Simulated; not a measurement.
# GdTa3O: one candidate of a structure search

The task: take a trial cell of GdTa3O to zero force and stress.

Computed with an electronic-structure code (DFT PBE, scalar-relativistic, plane waves, PAW, unless a step's input says otherwise).

**1. Starting point**

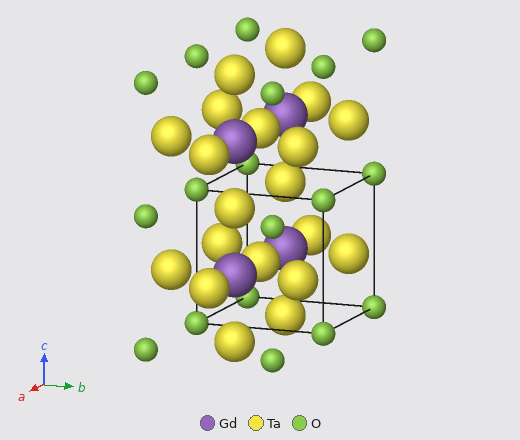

Start, viewed slightly off an axis; gadolinium purple, tantalum yellow, oxygen green. 2×1×2 cells are drawn. Atoms on the faces are drawn again on the opposite ones.

As a file:

```
Gd Ta O
1.0
     4.44267    0.00000    0.00000
     0.00000    4.44267    0.00000
     0.00000    0.00000    4.44267
Gd Ta O
1 3 1
Direct
  0.50000 0.50000 0.50000
  0.50000 0.50000 0.00000
  0.00000 0.50000 0.50000
  0.50000 0.00000 0.50000
  0.00000 0.00000 0.00000
```

A structure generator made this guess: species swapped into a database cell of NaNbO3 (Pm-3m, No. 221), with O on the Na sites, Gd on the Nb sites and Ta on the O sites. Lengths come from tabulated atomic sizes and are only a guess.

**2. Probe: one point on a coarse mesh**

File input.yaml:

```yaml
crystal:
  lattice:
    - [4.44266627, 0.0, 0.0]
    - [0.0, 4.44266627, 0.0]
    - [0.0, 0.0, 4.44266627]
  atoms:
    - { symbol: Gd, position: [0.5, 0.5, 0.5], spin: 7.0 }
    - { symbol: Ta, position: [0.5, 0.5, 0.0] }
    - { symbol: Ta, position: [0.0, 0.5, 0.5] }
    - { symbol: Ta, position: [0.5, 0.0, 0.5] }
    - { symbol: O, position: [0.0, 0.0, 0.0] }
basis:
  ecutwfc: 420
kpoints:
  mp_grid: { grid: [4, 4, 4] }
hamiltonian:
  xc: pbe
scf:
  occupations: { method: gaussian, width: 0.1 }
  lower_state_search: "off"
output:
  forces: true
  stress: true
  eigenvalues: true
  populations: true
magnetization:
  spin_polarized: true
```

Command:

```
> dft run input.yaml --threads 1 --pin off --max-ram 2560MiB --backend cpu --events-out ev --progress --plain --runs-dir out
```

The log of the run, shortened:

```text
[...]
SCF converged after 39 iterations
an eigenvalue changed by more than its tolerance at an iteration that met the thresholds in force, so the SCF went on 1 time: the last check found none over its tolerance
Magnetization: 5.0667 μB (34.0333 up, 28.9667 down)
Absolute magnetization: 6.5612 μB (∫|ρ↑−ρ↓|, with the PAW one-centre terms)
Spin contamination: 0.9038 ħ² per cell (⟨S²⟩ above its minimum at these occupations)
Per-site moments (μB) at R_I (Å): [(5.608141481194998, 0.9162999181875), (-0.11122221396681144, 0.9162999181875), (-0.1112222139668116, 0.9162999181875), (-0.11122221396681026, 0.9162999181875), (-0.14265622711634068, 1.29584377150212)]
[...]
  atom   2  Ta     0.00000000    -0.00000000     0.00000000
  atom   3  Ta     0.00000000    -0.00000000    -0.00000000
  atom   4  Ta     0.00000000    -0.00000000    -0.00000000
  atom   5  O     -0.00000000     0.00000000    -0.00000000
[...]
--- Stress (GPa, compression-positive) ---
       35.267817      -0.000000       0.000000
       -0.000000      35.267817      -0.000000
        0.000000      -0.000000      35.267817
  P = ⅓ Tr σ = 35.2678 GPa (352.678 kbar)
--- Band table (eV; the first three rows and the last of 20) ---
[...]
--- Löwdin populations: 5 sites ---
  site symbol       q [e]    m [muB]
     0     Gd     19.6099     5.8921
     1     Ta     12.1731    -0.2249
     2     Ta     12.1731    -0.2249
     3     Ta     12.1731    -0.2249
     4      O      6.6368    -0.1459
  spilling = 0.003715 (of n_electrons = 63.000000)
```

Wall time 14 s (1 thread of Intel Xeon Platinum 8259CL at 2.50GHz (Skylake/Cascade Lake), shared host); peak memory 0.46 GiB.

Per atom:

| atom | moment in the atom's sphere (μB) | Löwdin electrons |
| --- | --- | --- |
| Gd1 | 5.61 | 19.61 |
| Ta2 | -0.11 | 12.17 |
| Ta3 | -0.11 | 12.17 |
| Ta4 | -0.11 | 12.17 |
| O5 | -0.14 | 6.64 |

The Löwdin counts miss 0.23 of the 63 electrons, which the atomic orbitals do not span, so they are no charges.

Read-out: pressure 35.3 GPa, largest force 0.00 eV/Å, gap on this mesh none (metal). A cheap, loose relaxation comes first.

(Part 1 of 4 ends here.)
